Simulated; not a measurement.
# Sc on the Si site in SiO₂: how the atoms around it move

Sc on the Si site in SiO₂, a crystal with space group P3₁21: charge state −1, in a supercell of 72 atoms. The atoms were relaxed with r²SCAN.

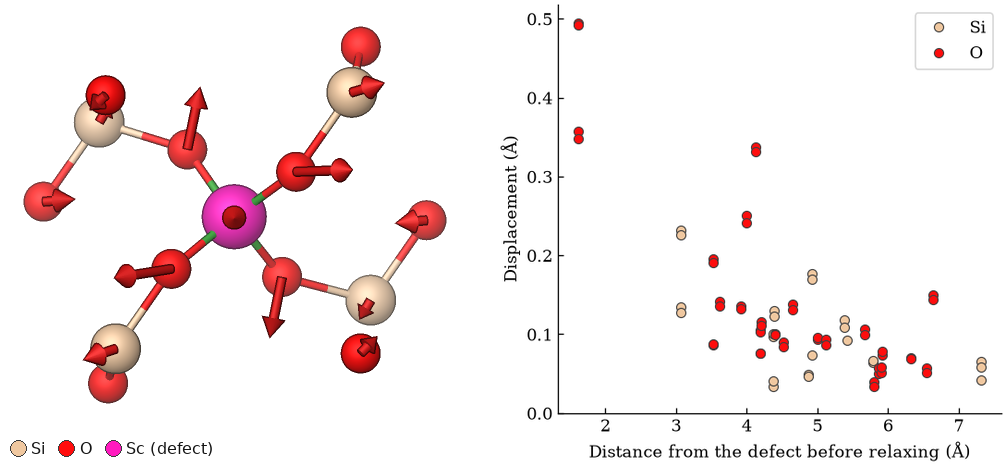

Left: the surroundings of the defect before relaxing, with arrows 3 times as long as the displacements. Right: how far each other atom moves.

The nearest neighbours of the Sc atom are four O. Their distance from it grows from 1.61 to 1.94 Å on average. Sc itself leaves the site's centre by 0.22 Å. The largest displacement of another atom is 0.49 Å; beyond 4.9 Å, half the shortest distance between a defect and its periodic image, no atom moves by more than 0.18 Å.

Measured cost: 3.4 min on 4 threads of Arm Neoverse V1, shared host (relaxation of atoms, r2SCAN, ScSi23O48, 72 atoms, charge -1, k-mesh 1×1×1, cutoff 500 eV).
